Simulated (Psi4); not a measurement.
# PBE/cc-pVTZ run of ClF (SMILES FCl)

Aim: the vertical singlet–triplet gap of ClF at PBE/cc-pVTZ, from 2 runs. 

The results are computed with Psi4 1.11.

2 further runs of the same task are left out: 1 that didn't finish, 1 set aside as unsound or not needed.

**Measured values to compare with.**

From NIST CCCBDB, for the gas: dipole moment 0.88 D.

How close the calculation comes is told below.

## Step 1: The system as given

ClF: 2 atoms, total charge 0, spin state singlet. SMILES: `FCl`. Geometry: relaxed at PBE0-D4/def2-TZVP.

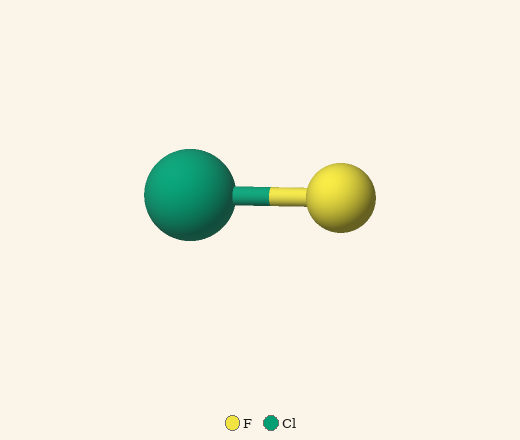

The structure, seen from a chosen angle (fluorine yellow, chlorine teal).

## Step 2: The energy at PBE/cc-pVTZ

clf.py

```python
import psi4

psi4.set_memory('1600 MB')
psi4.set_num_threads(1)
psi4.core.set_output_file('output.dat', False)

mol = psi4.geometry("""
F
Cl 1 1.61967
units angstrom
symmetry c1
no_reorient
no_com
""")

psi4.set_options({
    'puream': True,
    'e_convergence': 1e-09,
    'd_convergence': 1e-08,
    'scf_type': 'pk',
    'dft_radial_points': 99,
    'dft_spherical_points': 590,
})

E, wfn = psi4.energy("pbe/cc-pVTZ", return_wfn=True)
psi4.oeprop(wfn, "QUADRUPOLE", "DIPOLE", "MAYER_INDICES", title="PBE")
print(f'pbe/cc-pVTZ energy: {E:.10f} Eh')
for k, v in sorted(psi4.core.scalar_variables().items()):
    print(f'{k:45s} {v:18.10f}')
```

The run is started by

```console
$ python clf.py
```

output.dat:

```text
[...]
  Running in c1 symmetry.
[...]
  Nuclear repulsion =   49.988030421326577
[...]
  Multiplicity = 1
[...]
  Nalpha       = 13
  Nbeta        = 13
[...]
    Number of basis functions: 64
[...]
   @RKS iter   1:  -559.71467441843754   -6.59027e-02   4.64116e-03 ADIIS/DIIS
[...]
   @RKS iter   9:  -559.73876998282719   -9.66338e-12   8.21992e-09 DIIS
[...]
    Orbital Energies [Eh]
    ---------------------
    Doubly Occupied:
       1A   -100.776224     2A    -24.309394     3A     -9.255127
       4A     -7.088196     5A     -7.066652     6A     -7.066652
       7A     -1.145656     8A     -0.760417     9A     -0.494768
      10A     -0.425562    11A     -0.425562    12A     -0.281443
      13A     -0.281443
[...]
  @RKS Final Energy:  -559.73876998282719
   => Energetics <=
    Nuclear Repulsion Energy =             49.9880304213265774
    One-Electron Energy =                -873.5228948662953599
    Two-Electron Energy =                 302.1483436522029251
    DFT Exchange-Correlation Energy =     -38.3522491900613218
    Empirical Dispersion Energy =           0.0000000000000000
    VV10 Nonlocal Energy =                  0.0000000000000000
    Total Energy =                       -559.7387699828271934
[...]
 Multipole Moments:
 ------------------------------------------------------------------------------------
     Multipole            Electronic (a.u.)      Nuclear  (a.u.)        Total (a.u.)
 ------------------------------------------------------------------------------------
 L = 1.  Multiply by 2.5417464519 to convert [e a0] to [Debye]
 Dipole X            :         -0.0000000            0.0000000           -0.0000000
 Dipole Y            :          0.0000000            0.0000000            0.0000000
 Dipole Z            :         -0.1649600            0.4680760            0.3031160
 Magnitude           :                                                    0.3031160
 L = 2.  Multiply by 1.3450342976 to convert [e a0^2] to [Debye ang]
 Quadrupole XX       :        -12.9086219            0.0000000          -12.9086219
 Quadrupole XY       :          0.0000000            0.0000000            0.0000000
[...]
```

The script printed:

```text
pbe/cc-pVTZ energy: -559.7387699828 Eh
CURRENT ENERGY                                   -559.7387699828
CURRENT REFERENCE ENERGY                         -559.7387699828
DD SOLVATION ENERGY                                 0.0000000000
DFT FUNCTIONAL TOTAL ENERGY                      -559.7387699828
DFT TOTAL ENERGY                                 -559.7387699828
DFT VV10 ENERGY                                     0.0000000000
DFT XC ENERGY                                     -38.3522491901
GRID ELECTRONS ALPHA                               13.0000001225
GRID ELECTRONS BETA                                13.0000001225
GRID ELECTRONS TOTAL                               26.0000002451
NUCLEAR REPULSION ENERGY                           49.9880304213
ONE-ELECTRON ENERGY                              -873.5228948663
PCM POLARIZATION ENERGY                             0.0000000000
PE ENERGY                                           0.0000000000
SCF ITERATION ENERGY                             -559.7387699828
SCF ITERATIONS                                      9.0000000000
SCF TOTAL ENERGY                                 -559.7387699828
TWO-ELECTRON ENERGY                               302.1483436522
XC GRID RADIAL POINTS                              99.0000000000
XC GRID SPHERICAL POINTS                          590.0000000000
XC GRID TOTAL POINTS                           109293.0000000000
```

Wall time 7.8 s (1 thread of AMD EPYC 7R43 (Zen 3), shared host); peak memory 0.62 GiB.

## Step 3: The triplet: energy and gradient at UPBE/cc-pVTZ

clf.inp

```
memory 1600 MB

molecule molecule1 {
  0 3
  F      0.000000     0.000000     0.031290
  Cl     0.000000     0.000000     1.650960
  symmetry c1
  no_reorient
  no_com
}

set {
  reference            uks
  puream               true
  e_convergence        1e-09
  d_convergence        1e-08
  scf_type             pk
  dft_radial_points    99
  dft_spherical_points 590
  maxiter              100
}

E, wfn = gradient("pbe/cc-pVTZ", return_wfn=True)
```

The run is started by

```console
$ psi4 -i clf.inp -o clf.out -n 1
```

clf.out:

```text
[...]
  Running in c1 symmetry.
[...]
  Nuclear repulsion =   49.988030421326570
[...]
  Multiplicity = 3
[...]
  Nalpha       = 14
  Nbeta        = 12
[...]
    Number of basis functions: 64
[...]
   @UKS iter   1:  -559.58610193257277    6.26698e-02   5.72292e-03 ADIIS/DIIS
[...]
   @UKS iter  12:  -559.62571324414967   -3.41061e-13   4.09746e-09 DIIS
[...]
   @S^2 Observed:                2.002883374E+00
[...]
    Orbital Energies [Eh]
    ---------------------
    Alpha Occupied:
       1A   -100.783605     2A    -24.291103     3A     -9.261772
       4A     -7.088900     5A     -7.086331     6A     -7.071193
       7A     -1.147481     8A     -0.786821     9A     -0.501211
      10A     -0.455732    11A     -0.424820    12A     -0.329280
      13A     -0.290382    14A     -0.166165
    Alpha Virtual:
      15A      0.270862    16A      0.271667    17A      0.290193
      18A      0.333291    19A      0.342409    20A      0.347114
      21A      0.355989    22A      0.385165    23A      0.514460
      24A      0.725971    25A      0.740533    26A      0.755840
[...]
  @UKS Final Energy:  -559.62571324414967
   => Energetics <=
    Nuclear Repulsion Energy =             49.9880304213265703
    One-Electron Energy =                -873.4625584924754094
    Two-Electron Energy =                 302.2297213377614753
    DFT Exchange-Correlation Energy =     -38.3809065107623582
    Empirical Dispersion Energy =           0.0000000000000000
    VV10 Nonlocal Energy =                  0.0000000000000000
    Total Energy =                       -559.6257132441496651
[...]
 Multipole Moments:
 ------------------------------------------------------------------------------------
     Multipole            Electronic (a.u.)      Nuclear  (a.u.)        Total (a.u.)
 ------------------------------------------------------------------------------------
 L = 1.  Multiply by 2.5417464519 to convert [e a0] to [Debye]
 Dipole X            :         -0.0000000            0.0000000           -0.0000000
 Dipole Y            :         -0.0000000            0.0000000           -0.0000000
 Dipole Z            :        -53.3333203           53.5698239            0.2365036
 Magnitude           :                                                    0.2365036
[...]
  -Total Gradient:
     Atom            X                  Y                   Z
    ------   -----------------  -----------------  -----------------
       1        0.000000000000     0.000000000000     0.165584975031
       2       -0.000000000000    -0.000000000000    -0.165579556782
[...]
```

Run time: 17 s. Hardware: 1 thread of AMD EPYC 7R43 (Zen 3), shared host; peak memory 0.62 GiB.

## Step 4: Outcome

At PBE/cc-pVTZ:

| quantity | value |
| --- | --- |
| singlet: total energy | -559.73877 Eh |
| singlet: dipole moment | 0.77 D |
| singlet: HOMO energy | -7.66 eV |
| singlet: LUMO energy | -4.11 eV |
| singlet: HOMO–LUMO gap | 3.55 eV |
| triplet: total energy | -559.62571 Eh |
| triplet: dipole moment | 0.60 D |
| triplet: HOMO energy (highest over α and β) | -4.52 eV |
| triplet: ⟨S²⟩ | 2.003 |
| triplet: largest force on an atom | 8.515 eV/Å |
| vertical energy of the triplet above the singlet | 3.076 eV |

What this shows: At this shape the triplet lies 3.08 eV (71 kcal/mol) above the singlet. At PBE/cc-pVTZ: The measured dipole moment is 0.88 D (NIST CCCBDB); the computed value is 0.11 D (12 %) too low.
